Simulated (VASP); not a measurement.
# Sr2MgAl3: Ti into a neighbouring Al vacancy, part 3 of 6

Aim: the barrier for one hop in Sr2MgAl3: Ti into a neighbouring Al vacancy. The start is a cell from a database of measured crystal structures.

VASP 6.6.1, plane waves and PAW; the level of theory is named at each step.

So far. Step 2 (Relax the host): An edge changed by 6 % against the database cell. In a metal the coarse mesh may share the blame. Step 3 (Relax the host again, on a new basis): The start already met the threshold, so nothing moved.

## Step 4: Relax the start

This step: PBE; plane waves and PAW (Sr_sv, Al, Ti, Mg) (VASP 6.6.1).

System of this step: Sr8Mg4TiAl10. The cell holds 23 atoms: 8 Sr, 10 Al, 1 Ti and 4 Mg. Cell: a = 6.029 Å, b = 6.029 Å, c = 19.098 Å, α = 90.0°, β = 90.0°, γ = 120.0°. It derives from Sr2MgAl3. The structure's axis is c. Nearest the centre at fractional (0.413, 0.587, 0.375): Ti19 at 1.45 Å, Al15 at 2.49 Å, Sr3 at 3.15 Å, Sr5 at 3.16 Å, Sr1 at 3.17 Å, Sr8 at 3.17 Å, Mg23 at 3.92 Å, Mg20 at 3.94 Å.

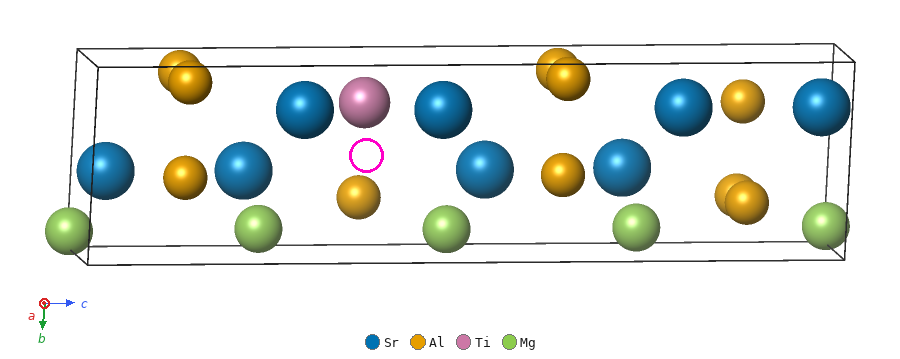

The cell of this step (strontium blue, aluminium orange, titanium pink, magnesium green). A ring marks the centre wherever it is empty. Some periodic images of atoms are drawn too.

A path needs two true minima; the start is relaxed with symmetry off.

The input, INCAR:

```
SYSTEM = Sr8Mg4TiAl10
PREC = Normal
ENCUT = 280
EDIFF = 1E-05
NELM = 120
ISMEAR = 1
SIGMA = 0.15
LREAL = Auto
ALGO = Fast
GGA = PE
NBANDS = 84
LASPH = .TRUE.
LORBIT = 11
LWAVE = .FALSE.
LCHARG = .FALSE.
NCORE = 3
IBRION = 2
NSW = 60
ISIF = 2
EDIFFG = -0.05
POTIM = 0.4
MAXMIX = 40
ISYM = 0
```

The input, POSCAR:

```
Sr8Mg4TiAl10
1.0
    6.0290786776      0.0000000000      0.0000000000
   -3.0145393388      5.2213352963      0.0000000000
    0.0000000000      0.0000000000     19.0982079942
Sr Al Ti Mg
8 10 1 4
Direct
    0.6693866367      0.3364804905      0.4662866865
    0.6640777147      0.3368012426      0.9664080984
    0.3326650901      0.6688926034      0.2163224336
    0.3343634810      0.6667755363      0.7165131746
    0.6639116514      0.3327093169      0.2835544691
    0.6687292697      0.3334854864      0.7837530872
    0.3302469630      0.6656815078      0.0340678801
    0.3348975033      0.6716234976      0.5351136139
    0.6399368131      0.8190384063      0.8748169754
    0.8252828132      0.1745441922      0.1252275836
    0.8311698051      0.1694663197      0.6246045650
    0.1817408210      0.3499288475      0.8756943723
    0.3425901763      0.1674129966      0.1251753722
    0.3454626717      0.1690245503      0.6242845123
    0.1716774525      0.8226553417      0.3748970899
    0.1741107431      0.8264104649      0.8744698019
    0.8299505484      0.6559618677      0.1253359983
    0.8249611488      0.6553508567      0.6244748827
    0.1745895397      0.3433462769      0.3759576471
   -0.0024581831     -0.0047832549      0.2496712786
    0.0007019263      0.0010449103      0.7489714343
   -0.0032911923      0.0007644961     -0.0004887889
    0.0022358786      0.0029092923      0.4982733591
```

The input, KPOINTS:

```
Automatic mesh
0
Gamma
4 4 1
0 0 0
```

Potentials, in the order of the species: Sr_sv, Al, Ti and Mg (PBE family, release 64).

Started as:

```bash
mpirun -np 3 vasp_std
```

The log of the run:

```text
[banner, memory and clock lines left out]
running    3 mpi-ranks, on    1 nodes
 distrk:  each k-point on    3 cores,    1 groups
 distr:  one band on    3 cores,    1 groups

 POSCAR found type information on POSCAR SrAlTiMg
 POSCAR found :  4 types and      23 ions
 LDA part: xc-table for (Slater+PW92), standard interpolation
 POSCAR, INCAR and KPOINTS ok, starting setup
 FFT: planning ... GRIDC
 FFT: planning ... GRID_SOFT
 FFT: planning ... GRID
 WAVECAR not read
 entering main loop
       N       E                     dE             d eps       ncg     rms          rms(c)
DAV:   1     0.520036311848E+03    0.52004E+03   -0.36128E+04  1728   0.765E+02
DAV:   2    -0.146346208595E+02   -0.53467E+03   -0.51789E+03  1928   0.213E+02
DAV:   3    -0.662826269605E+02   -0.51648E+02   -0.50819E+02  2296   0.508E+01
DAV:   4    -0.708827979664E+02   -0.46002E+01   -0.45656E+01  2968   0.152E+01
DAV:   5    -0.711329566762E+02   -0.25016E+00   -0.25002E+00  2448   0.311E+00    0.544E+01
RMM:   6    -0.960441010665E+02   -0.24911E+02   -0.12855E+02  2212   0.230E+01    0.441E+01
RMM:   7    -0.833628394413E+02    0.12681E+02   -0.24578E+01  1872   0.948E+00    0.378E+01
RMM:   8    -0.746987560370E+02    0.86641E+01   -0.18078E+01  2087   0.653E+00    0.139E+01
RMM:   9    -0.673988247934E+02    0.72999E+01   -0.46151E+00  1916   0.520E+00    0.856E+00
RMM:  10    -0.667312576389E+02    0.66757E+00   -0.16116E+00  2223   0.174E+00    0.687E+00
RMM:  11    -0.669475251497E+02   -0.21627E+00   -0.30306E-01  2466   0.839E-01    0.733E+00
RMM:  12    -0.666642169482E+02    0.28331E+00   -0.14261E-01  2155   0.683E-01    0.671E+00
RMM:  13    -0.659504128713E+02    0.71380E+00   -0.19580E+00  2175   0.197E+00    0.290E+00
RMM:  14    -0.658680623933E+02    0.82350E-01   -0.22203E-01  2173   0.612E-01    0.221E+00
RMM:  15    -0.659494904770E+02   -0.81428E-01   -0.80339E-02  2232   0.443E-01    0.354E+00
RMM:  16    -0.659765675301E+02   -0.27077E-01   -0.13133E+00  2240   0.164E+00    0.490E+00
RMM:  17    -0.658676214521E+02    0.10895E+00   -0.10255E-01  2532   0.427E-01    0.331E+00
RMM:  18    -0.658071749154E+02    0.60447E-01   -0.27970E-02  2382   0.288E-01    0.136E+00
RMM:  19    -0.657962777649E+02    0.10897E-01   -0.20866E-02  2336   0.185E-01    0.258E-01
RMM:  20    -0.657973235891E+02   -0.10458E-02   -0.55462E-03  2597   0.104E-01    0.390E-01
RMM:  21    -0.657971386877E+02    0.18490E-03   -0.11483E-03  2360   0.563E-02    0.338E-01
RMM:  22    -0.657970441637E+02    0.94524E-04   -0.53415E-04  2188   0.404E-02    0.322E-01
RMM:  23    -0.657963498774E+02    0.69429E-03   -0.18071E-03  2174   0.650E-02    0.727E-02
RMM:  24    -0.657964167111E+02   -0.66834E-04   -0.47629E-04  2070   0.284E-02    0.106E-01
RMM:  25    -0.657963382957E+02    0.78415E-04   -0.14566E-04  2001   0.238E-02    0.253E-02
RMM:  26    -0.657963436521E+02   -0.53564E-05   -0.37739E-05  1640   0.135E-02
   1 F= -.65796344E+02 E0= -.65793293E+02  d E =-.657963E+02
 curvature:   0.00 expect dE= 0.000E+00 dE for cont linesearch  0.000E+00
 trial: gam= 0.00000 g(F)=  0.271E-01 g(S)=  0.000E+00 ort = 0.000E+00 (trialstep = 0.100E+01)
 search vector abs. value=  0.271E-01
 bond charge predicted
       N       E                     dE             d eps       ncg     rms          rms(c)
DAV:   1    -0.658194017155E+02   -0.23063E-01   -0.77245E-01  2024   0.254E+00    0.419E-01
RMM:   2    -0.658232596023E+02   -0.38579E-02   -0.27017E-02  1989   0.526E-01    0.616E-01
RMM:   3    -0.658211269831E+02    0.21326E-02   -0.66451E-03  2363   0.238E-01    0.113E-01
RMM:   4    -0.658211550900E+02   -0.28107E-04   -0.14177E-03  2796   0.986E-02    0.754E-02
RMM:   5    -0.658211692813E+02   -0.14191E-04   -0.43425E-04  2674   0.566E-02    0.531E-02
RMM:   6    -0.658211765821E+02   -0.73008E-05   -0.23796E-04  2498   0.409E-02    0.170E-02
RMM:   7    -0.658211916996E+02   -0.15117E-04   -0.12395E-04  2294   0.318E-02    0.225E-02
RMM:   8    -0.658211978827E+02   -0.61831E-05   -0.82001E-05  2040   0.273E-02
   2 F= -.65821198E+02 E0= -.65818183E+02  d E =-.248542E-01
[... from here on, the cycles between the ionic steps are left out ...]
   3 F= -.65869371E+02 E0= -.65866369E+02  d E =-.730270E-01
[...]
WARNING in EDDRMM: call to ZHEGV failed, returncode =   6  3     48
   4 F= -.65847590E+02 E0= -.65845262E+02  d E =-.512463E-01
[...]
WARNING in EDDRMM: call to ZHEGV failed, returncode =   8  4     47
   5 F= -.65879671E+02 E0= -.65876835E+02  d E =-.833272E-01
   6 F= -.65891497E+02 E0= -.65888578E+02  d E =-.118263E-01
[...]
WARNING in EDDRMM: call to ZHEGV failed, returncode =   8  4     35
[...]
WARNING in EDDRMM: call to ZHEGV failed, returncode =   8  4     67
WARNING in EDDRMM: call to ZHEGV failed, returncode =   6  3     54
WARNING in EDDRMM: call to ZHEGV failed, returncode =   6  3     43
   7 F= -.65912573E+02 E0= -.65909835E+02  d E =-.329026E-01
[...]
WARNING in EDDRMM: call to ZHEGV failed, returncode =   6  3     40
[...]
WARNING in EDDRMM: call to ZHEGV failed, returncode =   8  4     41
[...]
WARNING in EDDRMM: call to ZHEGV failed, returncode =   6  3     58
   8 F= -.65883047E+02 E0= -.65880980E+02  d E =-.337640E-02
[...]
WARNING in EDDRMM: call to ZHEGV failed, returncode =   6  3     52
   9 F= -.65914806E+02 E0= -.65912208E+02  d E =-.351347E-01
[...]
WARNING in EDDRMM: call to ZHEGV failed, returncode =   6  3     38
  10 F= -.65925598E+02 E0= -.65923417E+02  d E =-.107928E-01
[...]
WARNING in EDDRMM: call to ZHEGV failed, returncode =   6  3     57
[...]
WARNING in EDDRMM: call to ZHEGV failed, returncode =   8  4     47
  11 F= -.65931585E+02 E0= -.65929949E+02  d E =-.167791E-01
[...]
WARNING in EDDRMM: call to ZHEGV failed, returncode =   6  3     40
  12 F= -.65937094E+02 E0= -.65935430E+02  d E =-.550973E-02
  13 F= -.65938840E+02 E0= -.65937129E+02  d E =-.725512E-02
 curvature:  -9.42 expect dE=-0.953E-02 dE for cont linesearch -0.899E-05
 trial: gam= 0.49749 g(F)=  0.101E-02 g(S)=  0.000E+00 ort =-0.489E-04 (trialstep = 0.638E+01)
 search vector abs. value=  0.158E-02
 bond charge predicted
       N       E                     dE             d eps       ncg     rms          rms(c)
DAV:   1    -0.659380573691E+02    0.77415E-03   -0.20717E+00  1696   0.411E+00    0.522E-01
RMM:   2    -0.659415217319E+02   -0.34644E-02   -0.52441E-02  1988   0.769E-01    0.539E-01
RMM:   3    -0.659424122129E+02   -0.89048E-03   -0.14063E-02  2446   0.342E-01    0.362E-01
RMM:   4    -0.659422429315E+02    0.16928E-03   -0.24639E-03  2831   0.137E-01    0.223E-01
WARNING in EDDRMM: call to ZHEGV failed, returncode =   6  3     43
RMM:   5    -0.659421214317E+02    0.12150E-03   -0.10966E-03  2728   0.869E-02    0.110E-01
RMM:   6    -0.659421699156E+02   -0.48484E-04   -0.44091E-04  2579   0.570E-02    0.989E-02
RMM:   7    -0.659421539570E+02    0.15959E-04   -0.25807E-04  2471   0.467E-02    0.532E-02
RMM:   8    -0.659421676432E+02   -0.13686E-04   -0.17838E-04  2197   0.380E-02    0.486E-02
RMM:   9    -0.659421743334E+02   -0.66902E-05   -0.12904E-04  2075   0.333E-02    0.347E-02
RMM:  10    -0.659421796565E+02   -0.53231E-05   -0.10840E-04  2066   0.307E-02    0.219E-02
RMM:  11    -0.659421852859E+02   -0.56294E-05   -0.73341E-05  1950   0.266E-02
  14 F= -.65942185E+02 E0= -.65940188E+02  d E =-.334542E-02
 trial-energy change:   -0.003345  1 .order   -0.003763   -0.006307   -0.001219
 step:   7.9132(harm=  7.9132)  dis= 0.02502  next Energy=   -65.942749 (dE=-0.391E-02)
 reached required accuracy - stopping structural energy minimisation
```

Wall time 12 min (3 MPI ranks of AMD EPYC 7R43, shared host); peak memory 0.5 GiB; 36 min of CPU time.

From OUTCAR (step 4):

```text
 Found     10 irreducible k-points:

   k-points           NKPTS =     10   k-points in BZ     NKDIM =     10   number of bands    NBANDS=     84

   dimension x,y,z NGX =    28 NGY =   28 NGZ =   80
   dimension x,y,z NGXF=    56 NGYF=   56 NGZF=  160

   ENCUT  =  280.0 eV  20.58 Ry    4.54 a.u.   8.23  8.23 26.06*2*pi/ulx,y,z

   NELECT =     122.0000    total number of electrons

 E-fermi :   3.6246

 k-point     1 :       0.0000    0.0000    0.0000
  band No.  band energies     occupation
    ...
     59       3.0281      2.00000
     60       3.0818      2.00000
     61       3.2606      2.00319
     62       3.5923      1.35546
     63       3.6493      0.72602
     64       3.7682     -0.04016
     65       3.8091     -0.07091
     66       3.8229     -0.06837
     67       3.9544     -0.00799
     68       4.1743     -0.00000
    ...

 k-point     2 :       0.2500    0.0000    0.0000
  band No.  band energies     occupation
    ...
     58       3.1920      2.00035
     59       3.1961      2.00041
     60       3.2663      2.00375
     61       3.4531      2.06863
     62       3.5324      1.85299
     63       3.6765      0.45134
     64       3.7273      0.09115
     65       3.8243     -0.06791
     66       3.8526     -0.05355
     67       4.0853     -0.00012
    ...

  Total        4.0664135      0.9986437      5.2493626      1.0628759     -0.0013929      0.0261705
  in kB       10.8366980      2.6613133     13.9891718      2.8324875     -0.0037119      0.0697424
  external PRESSURE =       9.1623944 kB  Pullay stress =       0.0000000 kB

  energy-cutoff  :      280.00
  volume of cell :      601.21
      direct lattice vectors                 reciprocal lattice vectors
     6.029078678  0.000000000  0.000000000     0.165862821  0.095760945  0.000000000
    -3.014539339  5.221335296  0.000000000     0.000000000  0.191521889  0.000000000
     0.000000000  0.000000000 19.098207994     0.000000000  0.000000000  0.052360934

 POSITION                                       TOTAL-FORCE (eV/Angst)
 -----------------------------------------------------------------------------------
      3.01828      1.77387      8.97235        -0.019496     -0.010370      0.003245
      3.00867      1.73608     18.41704         0.005147      0.014615      0.002985
     -0.00110      3.50590      4.13420        -0.016314     -0.010616     -0.001323
      0.00055      3.48398     13.67791         0.005933      0.009327     -0.013608
      3.01009      1.77277      5.35127        -0.006123     -0.009960     -0.008937
      3.00963      1.73905     15.00421         0.007906      0.008754     -0.014176
     -0.00100      3.48189      0.64460         0.004051      0.003777      0.012485
      0.00626      3.50904     10.19004        -0.021012     -0.015657     -0.007307
      1.45441      4.31358     16.70960         0.012302      0.006839     -0.001383
      4.46512      0.91689      2.32716         0.002724      0.005978      0.013511
      4.47314      0.92035     11.99379        -0.005255      0.000098     -0.016710
     -0.00768      1.79970     16.71003        -0.012534      0.007976     -0.001921
      1.56663      0.92351      2.32258        -0.005352      0.012963      0.005103
      1.57158      0.92752     11.99730        -0.006759      0.009929     -0.003099
     -1.51901      4.32514      7.16177         0.021246     -0.003174     -0.004623
     -1.46579      4.30402     16.70738         0.004821     -0.000271      0.007522
      3.01622      3.43637      2.33138        -0.000057      0.009745      0.024617
      3.01693      3.43643     11.98927         0.010904      0.017888     -0.023909
     -0.02809      1.46641      7.15820        -0.003351     -0.012984      0.009635
      0.03393      0.04682      4.61258         0.001923     -0.020986     -0.004329
      3.01265      5.21734     14.34978         0.008223     -0.004268      0.003091
      3.00855      5.21382     19.06678         0.015157      0.001337      0.006534
      0.04242      0.04847      9.70573        -0.004084     -0.020938      0.012596
 -----------------------------------------------------------------------------------
    total drift:                               -0.007595      0.003270     -0.001536

  FREE ENERGIE OF THE ION-ELECTRON SYSTEM (eV)
  ---------------------------------------------------
  free  energy   TOTEN  =       -65.9421852859 eV

  energy  without entropy=      -65.9361945905  energy(sigma->0) =      -65.94018839

 total charge
# of ion       s       p       d       tot
------------------------------------------
    1        2.047   5.734   0.236   8.016
    2        2.033   5.749   0.261   8.043
    3        2.038   5.734   0.249   8.021
    4        2.034   5.749   0.255   8.038
    5        2.047   5.734   0.236   8.016
    6        2.033   5.749   0.261   8.043
    7        2.034   5.749   0.255   8.037
    8        2.038   5.734   0.249   8.021
    9        0.446   0.333   0.000   0.779
   10        0.448   0.331   0.000   0.779
   11        0.448   0.331   0.000   0.779
   12        0.447   0.333   0.000   0.779
   13        0.447   0.335   0.000   0.782
   14        0.447   0.335   0.000   0.782
   15        0.455   0.335   0.000   0.790
   16        0.446   0.333   0.000   0.780
   17        0.443   0.337   0.000   0.780
   18        0.443   0.337   0.000   0.780
   19        0.442   0.321   2.219   2.982
   20        0.219   0.149   0.013   0.381
   21        0.200   0.152   0.014   0.367
   22        0.200   0.152   0.014   0.367
   23        0.219   0.149   0.013   0.381
--------------------------------------------------
tot         22.052  50.196   4.273  76.521

[... 1 part as in an earlier step ...]

[... 7 further parts left out ...]
```

The data set Ti keeps the semicore shell frozen, which is cheaper and a little less accurate.

Step by step:

```tsv
step	energy less that of the first step (eV)	largest force (eV/Å)
1	0.0000	0.3130
2	-0.0249	0.2761
3	-0.0730	0.1785
4	-0.0512	0.2620
5	-0.0833	0.1956
6	-0.0952	0.1764
7	-0.1162	0.1368
8	-0.0867	0.2469
9	-0.1185	0.1204
10	-0.1293	0.1007
11	-0.1352	0.1160
12	-0.1407	0.0840
13	-0.1425	0.0613
14	-0.1458	0.0318
```

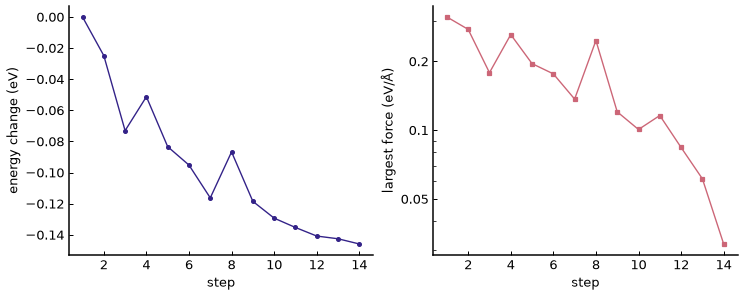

Energy and largest force along the relaxation.

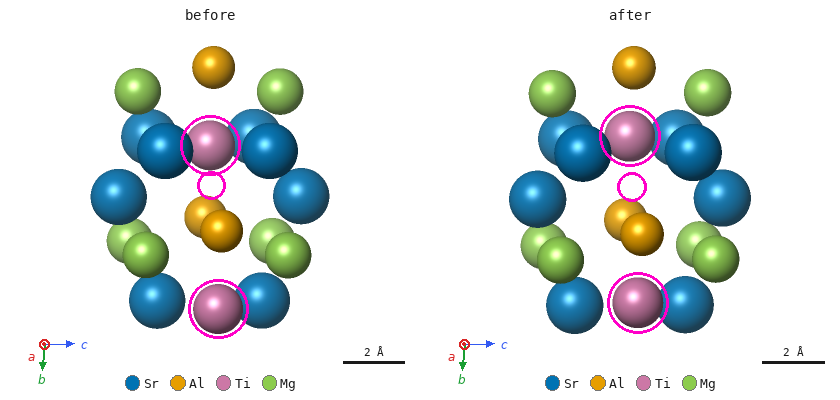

Before and after: the atoms that start within 5 Å of the centre. Ti19, which moves most, is ringed if it is among them. A ring with no atom in it marks the empty centre.

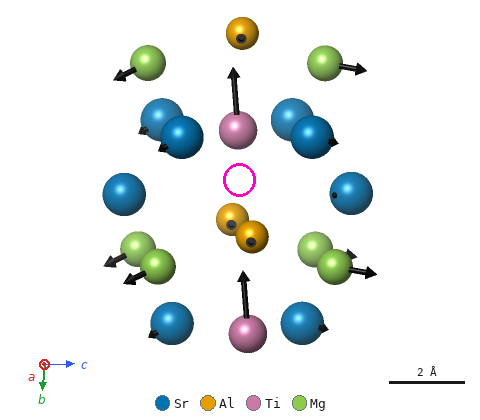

Displacements in the relaxation near the centre, exaggerated; the longest in the cell stands for 0.33 Å. A ring marks the centre wherever it is empty.

The atoms that moved most (Å):

```tsv
atom	dx	dy	dz	length
Ti19	-0.046	-0.326	-0.022	0.330
Mg23	0.038	0.033	0.190	0.196
Mg20	0.034	0.072	-0.156	0.175
Al14	-0.002	0.045	0.075	0.087
Al13	0.006	0.049	-0.068	0.084
Al15	-0.074	0.030	0.002	0.080
Al11	-0.027	0.036	0.065	0.079
Al9	0.065	0.037	0.002	0.075
```

The relaxed structure:

```xyz
23
Lattice="6.0291 0.0000 0.0000 -3.0145 5.2213 0.0000 0.0000 0.0000 19.0982" Properties=species:S:1:pos:R:3 pbc="T T T"
Sr    3.0183    1.7739    8.9724
Sr    3.0087    1.7361   18.4170
Sr   -0.0011    3.5059    4.1342
Sr    0.0005    3.4840   13.6779
Sr    3.0101    1.7728    5.3513
Sr    3.0096    1.7391   15.0042
Sr   -0.0010    3.4819    0.6446
Sr    0.0063    3.5090   10.1900
Al    1.4544    4.3136   16.7096
Al    4.4651    0.9169    2.3272
Al    4.4731    0.9204   11.9938
Al   -0.0077    1.7997   16.7100
Al    1.5666    0.9235    2.3226
Al    1.5716    0.9275   11.9973
Al   -1.5190    4.3251    7.1618
Al   -1.4658    4.3040   16.7074
Al    3.0162    3.4364    2.3314
Al    3.0169    3.4364   11.9893
Ti   -0.0281    1.4664    7.1582
Mg    0.0339    0.0468    4.6126
Mg   -0.0019   -0.0040   14.3498
Mg   -0.0060   -0.0075   -0.0314
Mg    0.0424    0.0485    9.7057
```

Numbers from this step:

- electronic cycles: 219
- electrons: 122
- free energy (TOTEN): -65.9422 eV
- energy at zero smearing: -65.9402 eV
- Fermi energy: 3.625 eV

The run ended after 14 ionic steps, 0.146 eV below its first step, once the forces on the free atoms met EDIFFG = -0.05.

(Part 3 of 6 ends here.)

[Lines on the potential files, build, host, timing and source positions are cut from VASP's logs without a mark.]

[Logs are printed without paths, hosts, clocks, repeated set-up lines and the standing remarks that a program may print on its own settings, such as how far it seeks lower states.]

[Hosts, paths, dates, database ids (printed as entryN), source tags and the programs' standing remarks are cut or masked in the printed files.]

[Runs that stopped without an error message from VASP are left out.]
